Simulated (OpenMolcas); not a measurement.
## Multiconfigurational calculation for Pa⁴⁺

System: Pa⁴⁺, among 8 point charges of −1 e at 2.9 Å, cube (Oh), whose field is part of the energies.
Method: state-averaged SS-CASPT2, IPEA shift 0.25, imaginary shift 0.1 hartree, closed shells 6s 6p correlated, active space 1 electron in the shell 5f, basis ANO-RCC-VDZP, DKH2 scalar Hamiltonian, spin-orbit coupling by RASSI with atomic mean-field integrals (OpenMolcas).

## The input
```
&GATEWAY
Coord
1

Pa 0.0 0.0 0.0
Basis=ANO-RCC-VDZP
Group=XYZ
NoMove
AngMom=0.0 0.0 0.0
AMFI
XField
4 Angstrom 0
1.674316 1.674316 1.674316 -1.000000
1.674316 1.674316 -1.674316 -1.000000
1.674316 -1.674316 1.674316 -1.000000
1.674316 -1.674316 -1.674316 -1.000000
&SEWARD
&RASSCF
FileOrb=start.orb
Symmetry=2
Spin=2
nActEl=1 0 0
Inactive=21 22
Ras2=0 7
CIRoot=7 7 1
SDav=7
CIMx=300
Iter=120 100
PrWF=0.3
OrbListing=Nothing
MaxOrb=0
>>> COPY $Project.JobIph JOB001
&RASSI
NrOfJobIphs=1 7
1 2 3 4 5 6 7
IphNames
JOB001
EJob
SpinOrbit
DIPRint=1.0
SOCoupling=1000.0
Subsets=2
Property=9
'ANGMOM' 1 'ANGMOM' 2 'ANGMOM' 3 'MLTPL  1' 1 'MLTPL  1' 2 'MLTPL  1' 3
'AMFI' 1 'AMFI' 2 'AMFI' 3
SOProperty=3
'ANGMOM' 1 'ANGMOM' 2 'ANGMOM' 3
>>> COPY JOB001 $Project.JobIph
&CASPT2
Multistate=7 1 2 3 4 5 6 7
NoMult
Frozen=20 19
IPEA=0.25
Imaginary=0.1
MaxIter=60
WThr=0.0 0.3 0.05
PrWF=0.5
NoMix
```

The file start.orb holds starting orbitals from an earlier step. A driver script formed the levels outside the program, from RASSI's spin-orbit matrix and the CASPT2 energies (for multi-state variants, the effective Hamiltonian), averaged over the components of each term or state. The log and the time are those of the CASPT2 step.

Hardware: 1 thread of Arm Neoverse V1, 24 GiB of memory available, shared host.

Launched with:
```bash
OMP_NUM_THREADS=1 MOLCAS_MEM=2252 MOLCAS_PROJECT=a pymolcas a.inp > a.log  # once for each step of the input, in one work folder
```

## Log (extracts)
```
--- CASPT2 ---
Orbital specifications:
      -----------------------

      Symmetry species                           1   2
                                                ag  au
      Frozen orbitals                           20  19
      Inactive orbitals                          1   3
      Active orbitals                            0   7
      Secondary orbitals                        21  13
      Deleted orbitals                           0   0
      Number of basis functions                 42  42
Type of calculation                        SS-CASPT2
      Fock operator                              state-specific
      IPEA shift                                 0.25
      Real shift                                 0.00
      Imaginary shift                            0.10
      The input orbitals will be transformed to quasi-canonical
Reference energy:      -27181.2663027233
      E2 (Non-variational):      -0.1530044348
      Shift correction:          -0.0001626885
      E2 (Variational):          -0.1531671232
      Total energy:          -27181.4194698465
      Residual norm:              0.0000001097
      Reference weight:           0.95458
      Contributions to the CASPT2 correlation energy
      Active & Virtual Only:         -0.0000000001
      One Inactive Excited:          -0.0332427090
      Two Inactive Excited:          -0.1197617256
Reference energy:      -27181.2663027232
      E2 (Non-variational):      -0.1530413100
      Shift correction:          -0.0001621548
      E2 (Variational):          -0.1532034648
      Total energy:          -27181.4195061881
      Residual norm:              0.0000001084
      Reference weight:           0.95458
      Contributions to the CASPT2 correlation energy
      Active & Virtual Only:         -0.0000000001
      One Inactive Excited:          -0.0332581755
      Two Inactive Excited:          -0.1197831345
::    CASPT2 Root  1     Total energy: -27181.41946985
::    CASPT2 Root  2     Total energy: -27181.41950619
::    CASPT2 Root  3     Total energy: -27181.41950328
::    CASPT2 Root  4     Total energy: -27181.41848571
::    CASPT2 Root  5     Total energy: -27181.41847006
::    CASPT2 Root  6     Total energy: -27181.41847507
::    CASPT2 Root  7     Total energy: -27181.41449163
```

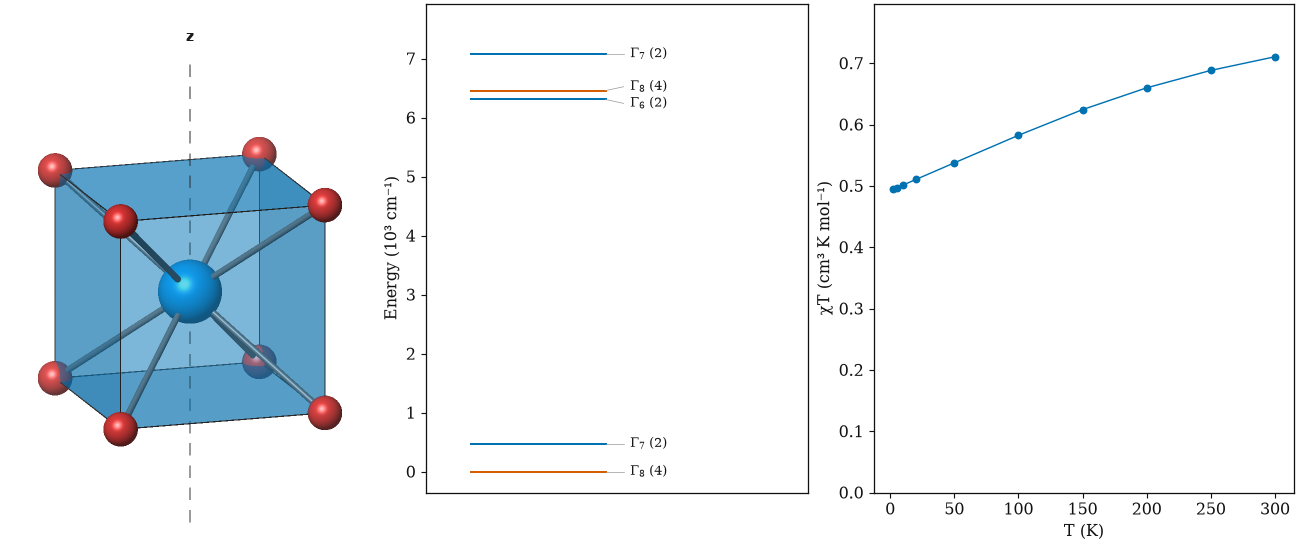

**Figure 1.** Pa⁴⁺ (5f) among 8 point charges of −1 e at 2.9 Å, arranged as: cube (Oh), with its levels and susceptibility. Labels give the representation in O, Td, D4 or D3 as the site allows (double group for half-integer spin) where it could be assigned and, in brackets, the degeneracy; spin-free states, where drawn, share the zero of the spin-orbit levels. Powder susceptibility by Van Vleck's formula. The ground level is Γ₈, 4-fold degenerate, 100 % from states of spin multiplicity 2, effective J = 2.50, with |mJ| = 1/2 the largest share (50 %). The next level lies at 473 cm⁻¹ (Γ₇). The lowest J multiplet spreads over 473 cm⁻¹. χT is 0.494 cm³ K mol⁻¹ at 2 K and 0.711 at 300 K, an effective moment of 2.38 μB.

## Results in brief

- outcome: converged
- energy of the lowest spin-free term: −27181.41949 hartree
- energy of the lowest spin-orbit level: −27181.43577 hartree
- CASPT2 correlation energy: −0.1532 hartree
- largest spread among components of a term: 8.0 cm⁻¹
- lowest reference weight: 0.955
- wall time: 1.8 s

## Notes

Limits: point charges have no covalency.
